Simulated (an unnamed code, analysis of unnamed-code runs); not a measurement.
# Al_Zn (+1) in a 56-atom cell of Al2ZnS4 (Fd-3m)

How does the lattice of Al2ZnS4 (Fd-3m) respond to Al_Zn at charge +1, and which states lie at the filling edge? The model is a cell of 56 host atoms with 1 Zn taken out and 1 Al put in.

Calculated with the unnamed code; plane-wave PAW DFT, PBEsol; relaxation and single points of a defect supercell at fixed charge in a uniform background.

### Step 1. Set-up

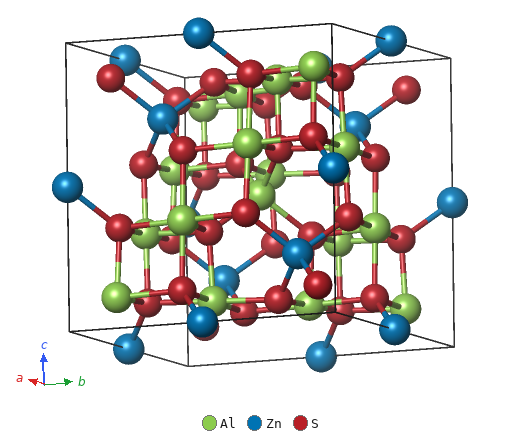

The cell as given, slightly off an axis (aluminium green, zinc blue, sulfur red). Some periodic images of atoms are drawn too.

The cell holds 56 atoms: 17 Al, 7 Zn and 32 S. Its edges and angles: a = 9.974 Å, b = 9.974 Å, c = 9.974 Å, α = 90.0°, β = 90.0°, γ = 90.0°. It derives from Al2ZnS4 (space group Fd-3m). Nearest the centre at fractional (0.750, 0.750, 0.250): Al20 at 0.00 Å, S56 at 2.32 Å, S52 at 2.32 Å, S28 at 2.32 Å, S36 at 2.32 Å, Al15 at 4.13 Å, Al2 at 4.13 Å, Al3 at 4.13 Å. The cell carries charge +1.

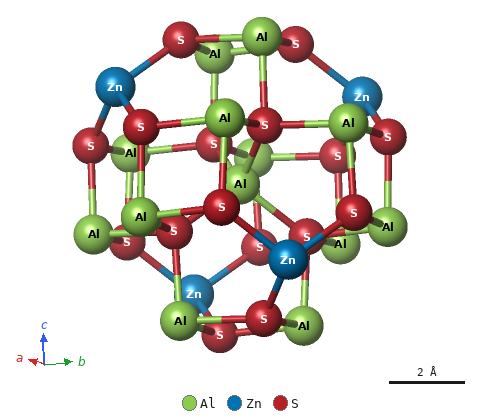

The atoms within 5 Å of the centre.

Screening for the image-charge correction: ε∞ = 6.54, ε0 = 11.03, from a response run on this crystal (DFPT, PBEsol) at that run's own cell.

The cell's shortest repeat is 10.0 Å.

### Step 2. Relaxation, PBEsol

Random displacements of about 0.05 Å break the site symmetry at the start, so that the relaxation can reach a distorted minimum if there is one. Forces are taken at the zone centre alone. The cell holds 1 electron fewer than the neutral one, with a uniform background that keeps it neutral on the whole.

qp1.relax_smeared/input.yaml

```yaml
crystal:
  lattice:
    - [9.97351626, 0.0, 0.0]
    - [0.0, 9.97351626, 0.0]
    - [0.0, 0.0, 9.97351626]
  atoms:
    - { symbol: Al, position: [0.375, 0.375, 0.625] }
    - { symbol: Al, position: [0.375, 0.875, 0.125] }
    - { symbol: Al, position: [0.875, 0.375, 0.125] }
    - { symbol: Al, position: [0.875, 0.875, 0.625] }
    - { symbol: Al, position: [0.375, 0.125, 0.875] }
    - { symbol: Al, position: [0.375, 0.625, 0.375] }
    - { symbol: Al, position: [0.875, 0.125, 0.375] }
    - { symbol: Al, position: [0.875, 0.625, 0.875] }
    - { symbol: Al, position: [0.125, 0.125, 0.625] }
    - { symbol: Al, position: [0.125, 0.625, 0.125] }
    - { symbol: Al, position: [0.625, 0.125, 0.125] }
    - { symbol: Al, position: [0.625, 0.625, 0.625] }
    - { symbol: Al, position: [0.125, 0.375, 0.875] }
    - { symbol: Al, position: [0.125, 0.875, 0.375] }
    - { symbol: Al, position: [0.625, 0.375, 0.375] }
    - { symbol: Al, position: [0.625, 0.875, 0.875] }
    - { symbol: Zn, position: [0.25, 0.25, 0.25] }
    - { symbol: Zn, position: [0.25, 0.75, 0.75] }
    - { symbol: Zn, position: [0.75, 0.25, 0.75] }
    - { symbol: Al, position: [0.75, 0.75, 0.25] }
    - { symbol: Zn, position: [0.0, 0.0, 0.0] }
    - { symbol: Zn, position: [0.0, 0.5, 0.5] }
    - { symbol: Zn, position: [0.5, 0.0, 0.5] }
    - { symbol: Zn, position: [0.5, 0.5, 0.0] }
    - { symbol: S, position: [0.38407402, 0.11592598, 0.11592598] }
    - { symbol: S, position: [0.38407402, 0.61592598, 0.61592598] }
    - { symbol: S, position: [0.88407402, 0.11592598, 0.61592598] }
    - { symbol: S, position: [0.88407402, 0.61592598, 0.11592598] }
    - { symbol: S, position: [0.36592598, 0.36592598, 0.86592598] }
    - { symbol: S, position: [0.36592598, 0.86592598, 0.36592598] }
    - { symbol: S, position: [0.86592598, 0.36592598, 0.36592598] }
    - { symbol: S, position: [0.86592598, 0.86592598, 0.86592598] }
    - { symbol: S, position: [0.38407402, 0.38407402, 0.38407402] }
    - { symbol: S, position: [0.38407402, 0.88407402, 0.88407402] }
    - { symbol: S, position: [0.88407402, 0.38407402, 0.88407402] }
    - { symbol: S, position: [0.88407402, 0.88407402, 0.38407402] }
    - { symbol: S, position: [0.36592598, 0.13407402, 0.63407402] }
    - { symbol: S, position: [0.36592598, 0.63407402, 0.13407402] }
    - { symbol: S, position: [0.86592598, 0.13407402, 0.13407402] }
    - { symbol: S, position: [0.86592598, 0.63407402, 0.63407402] }
    - { symbol: S, position: [0.13407402, 0.36592598, 0.63407402] }
    - { symbol: S, position: [0.13407402, 0.86592598, 0.13407402] }
    - { symbol: S, position: [0.63407402, 0.36592598, 0.13407402] }
    - { symbol: S, position: [0.63407402, 0.86592598, 0.63407402] }
    - { symbol: S, position: [0.13407402, 0.13407402, 0.86592598] }
    - { symbol: S, position: [0.13407402, 0.63407402, 0.36592598] }
    - { symbol: S, position: [0.63407402, 0.13407402, 0.36592598] }
    - { symbol: S, position: [0.63407402, 0.63407402, 0.86592598] }
    - { symbol: S, position: [0.11592598, 0.38407402, 0.11592598] }
    - { symbol: S, position: [0.11592598, 0.88407402, 0.61592598] }
    - { symbol: S, position: [0.61592598, 0.38407402, 0.61592598] }
    - { symbol: S, position: [0.61592598, 0.88407402, 0.11592598] }
    - { symbol: S, position: [0.11592598, 0.11592598, 0.38407402] }
    - { symbol: S, position: [0.11592598, 0.61592598, 0.88407402] }
    - { symbol: S, position: [0.61592598, 0.11592598, 0.88407402] }
    - { symbol: S, position: [0.61592598, 0.61592598, 0.38407402] }
  host:
    repeats: [1, 1, 1]
    atoms:
      - { symbol: Al, position: [0.375, 0.375, 0.625] }
      - { symbol: Al, position: [0.375, 0.875, 0.125] }
      # ... 54 more atoms of the perfect host
total_charge: 1
basis:
  ecutwfc: 420
  xc_grid: 2
hamiltonian:
  xc: pbesol
  pseudopotentials: { kind: paw, paw: { folder: soft_1 }, xc_functional: pbe }
kpoints:
  mp_grid: { grid: [1, 1, 1] }
scf:
  occupations: { method: fermi_dirac, width: 0.01 }
  max_iter: 80
output:
  forces: true
  charged_corrections:
    epsilon: 6.54
    static_epsilon: 11.03
    defect_position: [0.75, 0.75, 0.25]
relax:
  f_tol: 0.01
  max_steps: 80
  random_displacement: { amplitude: 0.05, seed: 1268 }
checkpoint:
  write: "../qp1.relax_smeared.run"
  compress: false
  write_wavefunctions: true
  write_every: 100000
```

On the command line:

```console
dft run input.yaml --threads 4 --pin off --max-ram 7536MiB --backend cpu --events-out ev --progress --plain --runs-dir out
```

Numbers of over 12 decimals in the logs are rounded to 6 here.

The log of the run:

```text
[... repeated set-up lines and file paths are left out, and long positions are rounded to six places ...]
Engine: dft, aarch64-unknown-linux-gnu
Pseudopotentials: kind: paw
Pseudopotential: Al, paw, valence charge 3, recommended cutoff 420 eV (normal), soft_1/Al.paw
Pseudopotential: Zn, paw, valence charge 12, recommended cutoff 420 eV (normal), soft_1/Zn.paw
Pseudopotential: S, paw, valence charge 6, recommended cutoff 420 eV (normal), soft_1/S.paw
Functional definition: PBEsol
  exchange = pbesol_x
  correlation = pbesol_c
Crystal: 56 atoms, lattice volume = 992.076 Å³
Basis set: ecut = 420 eV, 19381 PW (Γ), exchange–correlation on 144×144×144 points (8 copies of the dense FFT grid, shifted against one another)
Bands: 219, of which v1, the nominal top of the filled ones, is band 163 counted from 1 (162 counted from 0)
Symmetry: 1 space group operations
k-points: 1
Non-local potential: Al, projectors of the file, l = 0: 2, l = 1: 2, l = 2: 1
Non-local potential: Zn, projectors of the file, l = 0: 2, l = 1: 2, l = 2: 3, l = 3: 1
Non-local potential: S, projectors of the file, l = 0: 2, l = 1: 2, l = 2: 1
PAW form: soft (Blöchl's): semilocal exchange-correlation on the pseudo side does not see the compensation charge
PAW frozen core: Al, regenerated for the run's functional, and the local potential with it (the file was generated under x = pbe(κ = 0.804, μ = 0.219515), c = pbe(β = 0.066725))
PAW frozen core: Zn, regenerated for the run's functional, and the local potential with it (the file was generated under x = pbe(κ = 0.804, μ = 0.219515), c = pbe(β = 0.066725))
PAW frozen core: S, regenerated for the run's functional, and the local potential with it (the file was generated under x = pbe(κ = 0.804, μ = 0.219515), c = pbe(β = 0.066725))
PAW one-centre angular grid: Al, 110 points (default); XC on 64 Gauss nodes
PAW one-centre angular grid: Zn, 590 points (default); XC on 64 Gauss nodes
PAW one-centre angular grid: S, 110 points (default); XC on 64 Gauss nodes
Initial density: superposition of atomic densities (chi_scale 0.1, normalization cell, long waves kept (reshape's long-wave potential 0.17 eV rms))
Initial wavefunctions: pseudopotential atomic-orbital guess
Functional: x = pbesol(κ = 0.804, μ = 0.123457), c = pbesol(β = 0.046)
SCF iter   1: F=—  HF=-60273.175789 eV  |F-HF|=—  |Δ(HF+E_count)|=         —  Δρ=5.55e-2  dr2=2.54e1  ethr=3.10e-3  ⟨swp⟩=9.0  Hψ=1196  notcnv=0  defer=21
preconditioner: auto → Resta (q_TF=auto, 2.266 Å⁻¹)  ε∞=4.6  [insulator: Δε(μ)=2.585 eV  Ē_g=11.204 eV  σ=0.010 eV  W_gap=1.00  n_scr=178 (ndim 8)  ℏωp=21.3 eV  f_vac=0.000  D(μ)=0.00/eV (n_scr^D=0)  ε∞_Penn≈4.6]
SCF iter   2: F=—  HF=-60266.708181 eV  |F-HF|=—  |Δ(HF+E_count)|=    6.47e0  Δρ=2.08e-2  dr2=4.27e0  ethr=3.10e-3  ⟨swp⟩=3.0  Hψ=393  notcnv=0  defer=51
SCF iter   3: F=—  HF=-60265.523110 eV  |F-HF|=—  |Δ(HF+E_count)|=    1.19e0  Δρ=1.29e-2  dr2=1.26e0  ethr=1.31e-3  ⟨swp⟩=3.0  Hψ=392  notcnv=0  defer=51
SCF iter   4: F=—  HF=-60265.211603 eV  |F-HF|=—  |Δ(HF+E_count)|=   3.12e-1  Δρ=5.26e-3  dr2=1.55e-1  ethr=3.86e-4  ⟨swp⟩=3.0  Hψ=391  notcnv=0  defer=51
SCF iter   5: F=—  HF=-60265.224160 eV  |F-HF|=—  |Δ(HF+E_count)|=   1.26e-2  Δρ=7.85e-4  dr2=6.98e-3  ethr=4.74e-5  ⟨swp⟩=3.0  Hψ=388  notcnv=0  defer=51
SCF iter   6: F=—  HF=-60265.225763 eV  |F-HF|=—  |Δ(HF+E_count)|=   1.60e-3  Δρ=5.21e-4  dr2=1.79e-3  ethr=2.14e-6  ⟨swp⟩=2.0  Hψ=303  notcnv=0  defer=51
SCF iter   7: F=—  HF=-60265.227453 eV  |F-HF|=—  |Δ(HF+E_count)|=   1.69e-3  Δρ=3.91e-4  dr2=9.31e-4  ethr=5.49e-7  ⟨swp⟩=2.0  Hψ=303  notcnv=0  defer=51
SCF iter   8: F=—  HF=-60265.227335 eV  |F-HF|=—  |Δ(HF+E_count)|=   1.18e-4  Δρ=7.41e-5  dr2=4.78e-5  ethr=2.86e-7  ⟨swp⟩=2.0  Hψ=285  notcnv=0  defer=51
SCF iter   9: F=—  HF=-60265.227370 eV  |F-HF|=—  |Δ(HF+E_count)|=   3.54e-5  Δρ=3.73e-5  dr2=7.35e-6  ethr=1.47e-8  ⟨swp⟩=2.0  Hψ=299  notcnv=0  defer=51
SCF iter  10: F=-60265.227374 eV  HF=-60265.227375 eV  |F-HF|=8.35e-7  |Δ(HF+E_count)|=   4.06e-6  Δρ=1.07e-5  dr2=6.79e-7  ethr=7.67e-10  ⟨swp⟩=5.0  Hψ=762  notcnv=0
SCF 1 converged in 10 iterations: F = -60265.227374 eV  dr2 = 6.79e-7
  greatest PAW one-centre occupation: 0.983 electrons in one spin orbital (limit 2), on the Zn atom at site 16 (counted from 0), in its partial waves of l = 2
relax step   1: F+E_penalty+E_count = -60265.22737371 eV  Δ(F+E_penalty+E_count) = +0.000e0 eV  max|allowed force component| = 1.140e0 eV/Å  Δτ_max = 0.0000 Å  (10 SCF iters, dr2 threshold 2.50e-6 eV, accepted)
[... the SCF cycles and remarks between the steps are left out from here to the last step ...]
relax step   2: F+E_penalty+E_count = -60265.90238833 eV  Δ(F+E_penalty+E_count) = -6.750e-1 eV  max|allowed force component| = 5.132e-1 eV/Å  Δτ_max = 0.0689 Å  (7 SCF iters, dr2 threshold 8.12e-5 eV, accepted)
relax step   3: F+E_penalty+E_count = -60266.07146543 eV  Δ(F+E_penalty+E_count) = -1.691e-1 eV  max|allowed force component| = 2.001e-2 eV/Å  Δτ_max = 0.0579 Å  (6 SCF iters, dr2 threshold 1.65e-5 eV, accepted)
relax step   4: F+E_penalty+E_count = -60266.07146733 eV  Δ(F+E_penalty+E_count) = -1.903e-6 eV  max|allowed force component| = 1.980e-2 eV/Å  Δτ_max = 0.0000 Å  (4 SCF iters, accepted)
SCF iter   1: F=—  HF=-60266.070314 eV  |F-HF|=—  |Δ(HF+E_count)|=         —  Δρ=2.11e-4  dr2=2.86e-4  ethr=9.27e-7  ⟨swp⟩=5.0  Hψ=603  notcnv=0  defer=51
SCF iter   2: F=—  HF=-60266.070252 eV  |F-HF|=—  |Δ(HF+E_count)|=   6.18e-5  Δρ=1.10e-4  dr2=6.64e-5  ethr=8.78e-8  ⟨swp⟩=2.0  Hψ=310  notcnv=0  defer=51
SCF iter   3: F=—  HF=-60266.071738 eV  |F-HF|=—  |Δ(HF+E_count)|=   1.49e-3  Δρ=2.60e-5  dr2=4.00e-6  ethr=2.04e-8  ⟨swp⟩=2.0  Hψ=299  notcnv=0  defer=51
SCF iter   4: F=—  HF=-60266.071737 eV  |F-HF|=—  |Δ(HF+E_count)|=   1.31e-6  Δρ=1.25e-5  dr2=9.74e-7  ethr=1.23e-9  ⟨swp⟩=3.0  Hψ=317  notcnv=0  defer=51
SCF iter   5: F=—  HF=-60266.071737 eV  |F-HF|=—  |Δ(HF+E_count)|=   2.57e-7  Δρ=4.23e-6  dr2=1.36e-7  ethr=2.99e-10  ⟨swp⟩=2.0  Hψ=251  notcnv=0  defer=51
SCF iter   6: F=-60266.071736 eV  HF=-60266.071736 eV  |F-HF|=1.18e-8  |Δ(HF+E_count)|=   2.63e-8  Δρ=1.33e-6  dr2=1.50e-8  ethr=3.07e-11  ⟨swp⟩=4.0  Hψ=680  notcnv=0
SCF 5 converged in 6 iterations: F = -60266.071736 eV  dr2 = 1.50e-8
relax step   5: F+E_penalty+E_count = -60266.07173647 eV  Δ(F+E_penalty+E_count) = -2.691e-4 eV  max|allowed force component| = 1.739e-3 eV/Å  Δτ_max = 0.0046 Å  (6 SCF iters, accepted)
NSCF: frozen V_eff on 1 k-points
the band table was solved once a step of the walk had ended and its energy, with any forces and stress, was formed, with the checks that follow a solve (1157 applications of the Hamiltonian). They found nothing against the state; [...]
SCF converged after 6 iterations
Free energy (F): -60266.071736 eV
Harris-Foulkes:  -60266.071736 eV  (|F-HF|=1.18e-8)
Internal energy: -60266.071736 eV  (E = F + TS)
E sigma→0 (E₀):  -60266.071736 eV
Fermi energy:    7.316400 eV
--- Per-component energies (eV) ---
  E_band       = 295.536340
  E_kinetic    = 4869.807074
  E_local      = -20154.822105  (includes V_loc(G=0)·N_el)
  E_nonlocal   = 7002.539522
  E_hartree    = 7707.389064
  E_xc         = -4022.773067
  E_vxc        = -3537.009079  (∫ρ·V_xc dr)
  E_paw        = -39731.569166  (= ΣΔE_a)
  E_vpaw       = -3299.761437  (= ΣTr[D̂ρ^β])
  E_aug_tail   = -0.001642  (compensation charges beyond the density's cutoff)
  E_ewald      = -15944.530651
  E_core_change = 7.889235  (= ΣΔE_core)
  E_smearing   = -0.000000  (= −TS)
  E_closure    = -0.000000  (closes the sum)
  E_deformation_potential = 13.394793  (in the stress; not in F)
  Σ components = -60266.071736   (vs F -60266.071736, Δ=0.00e0)
--- Forces (eV/Å), atoms counted from 1 ---
  atom   1  Al    -0.00004576    -0.00040843    -0.00001837
  atom   2  Al     0.00127223    -0.00068881     0.00066822
  atom   3  Al    -0.00094316     0.00067529     0.00059504
  [... 4 atoms left out ...]
  atom   8  Al    -0.00067594     0.00012792     0.00132592
  [... 6 atoms left out ...]
  atom  15  Al     0.00050610     0.00065885    -0.00032490
  atom  16  Al     0.00021697    -0.00040765     0.00091450
  [... 3 atoms left out ...]
  atom  20  Al     0.00074254     0.00035574    -0.00035215
  [... 7 atoms left out ...]
  atom  28  S      0.00031830     0.00002759     0.00014714
  [... 7 atoms left out ...]
  atom  36  S      0.00046767    -0.00031912     0.00059893
  [... 15 atoms left out ...]
  atom  52  S     -0.00045815    -0.00043061    -0.00032797
  [... 3 atoms left out ...]
  atom  56  S     -0.00097778    -0.00003456    -0.00029808
  max |Σ_I F_I| component: 2.20e-5 eV/Å
--- Charged-cell corrections in eV (Makov–Payne, q = +1.000 e, ε = 11.030) ---
  F (periodic)     = -60266.071736  (uncorrected; the corrections below are reported, never added to it)
  E_corr1          = +0.185696  (monopole, q²α_M/2εL)
  F Makov-Payne    = -60265.886040  (F + E_corr1; no measured alignment; for a localised charge, not one spread in a band: unchecked)
  no potential alignment in this run, which stands beside a crystal: run the host's input off dft write-host-input, and read the two finished runs by dft place-levels (neither reads a slab, a wire or a sheet, whose cell leaves a vacuum)
--- Band table (eV) ---
  k-point 0: bands = ["-7.7149", "-6.9081", "-6.9081", "-6.8980", [... 211 left out ...] "13.4409", "13.4410", "13.4410", "13.5584"]
--- Relaxed structure (5 steps of the walk, 5 accepted, 0 SCFs on fresh bases) ---
  F+E_penalty+E_count = -60266.07173647 eV   max|allowed force component| = 1.739e-3 eV/Å
  atoms:
    - { symbol: Al, position: [0.375380, 0.375035, 0.624993] }
    - { symbol: Al, position: [0.372420, 0.874600, 0.125430] }
    - { symbol: Al, position: [0.874945, 0.372083, 0.125434] }
    [... 4 atoms left out ...]
    - { symbol: Al, position: [0.874943, 0.625197, 0.872311] }
    [... 6 atoms left out ...]
    - { symbol: Al, position: [0.625550, 0.372075, 0.374825] }
    - { symbol: Al, position: [0.625558, 0.874587, 0.872333] }
    [... 3 atoms left out ...]
    - { symbol: Al, position: [0.750228, 0.749886, 0.250134] }
    [... 7 atoms left out ...]
    - { symbol: S, position: [0.881864, 0.618268, 0.118498] }
    [... 7 atoms left out ...]
    - { symbol: S, position: [0.881863, 0.881519, 0.381750] }
    [... 15 atoms left out ...]
    - { symbol: S, position: [0.618619, 0.881534, 0.118510] }
    [... 3 atoms left out ...]
    - { symbol: S, position: [0.618622, 0.618262, 0.381772] }
```

Wall time 21 s (4 threads of Arm Neoverse V2, shared host); peak memory 1 GiB.

Relaxation path:

| step | energy less that of the first step (eV) | largest force component (eV/Å) |
| --- | --- | --- |
| 1 | 0.0000 | 1.1401 |
| 2 | -0.6750 | 0.5132 |
| 3 | -0.8441 | 0.0200 |
| 4 | -0.8441 | 0.0198 |
| 5 | -0.8444 | 0.0017 |

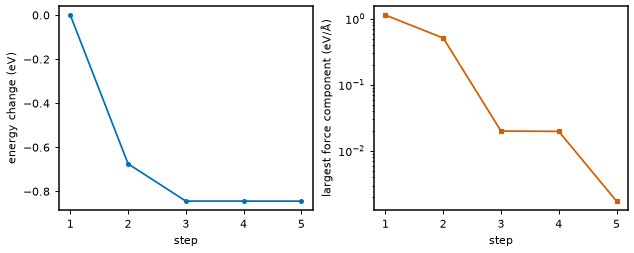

Energy and largest force along the relaxation.

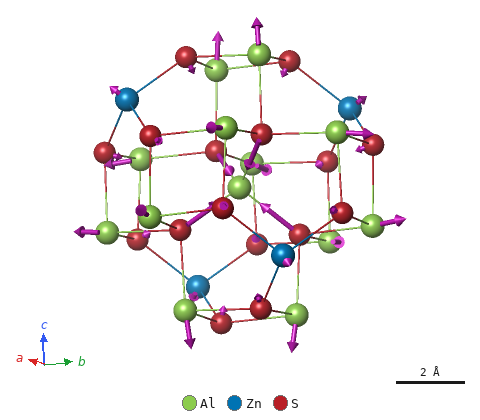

Displacements in the relaxation from the typed sites near the centre, exaggerated, the mean shift taken out; the longest in the cell stands for 0.04 Å.

The atoms that moved most (Å, from the sites as typed, ahead of the random displacement, the mean shift of all atoms taken out):

| atom | dx | dy | dz | length |
| --- | --- | --- | --- | --- |
| S36 | -0.024 | -0.024 | -0.024 | 0.042 |
| S28 | -0.024 | 0.024 | 0.024 | 0.042 |
| S52 | 0.024 | -0.024 | 0.024 | 0.042 |
| S56 | 0.024 | 0.024 | -0.024 | 0.042 |
| Al11 | 0.003 | 0.028 | 0.003 | 0.029 |
| Al14 | 0.028 | -0.003 | -0.003 | 0.029 |
| Al6 | -0.028 | 0.003 | -0.003 | 0.029 |
| Al12 | 0.003 | 0.003 | 0.028 | 0.028 |

The largest force component ends at 0.0017 eV/Å, within the tolerance of 0.01 eV/Å. The energy fell by 0.84 eV, counted from the randomly displaced start.

Neighbours of Al20 at the end:

| atom | distance (Å) |
| --- | --- |
| S56 | 2.274 |
| S52 | 2.274 |
| S36 | 2.274 |
| S28 | 2.274 |
| S30 | 4.155 |
| S43 | 4.155 |
| S38 | 4.155 |
| S48 | 4.155 |
| S47 | 4.155 |
| S40 | 4.155 |
| S46 | 4.155 |
| S31 | 4.156 |
| S42 | 4.156 |
| S39 | 4.156 |
| S44 | 4.156 |
| S32 | 4.156 |

[end of part 1 of 2]

[Logs are printed without paths, hosts, clocks, repeated set-up lines and the standing remarks that a program may print on its own settings, such as how far it seeks lower states.]

[Hosts, paths, dates, database ids (printed as entryN), source tags and the programs' standing remarks are cut or masked in the printed files.]

[A defect's name tells the site on which it was built; relaxed atoms can leave that site.]

[For some hosts the program warned that the k-mesh of the response run may be too coarse for force constants and the static dielectric constant; such warnings are not shown here.]
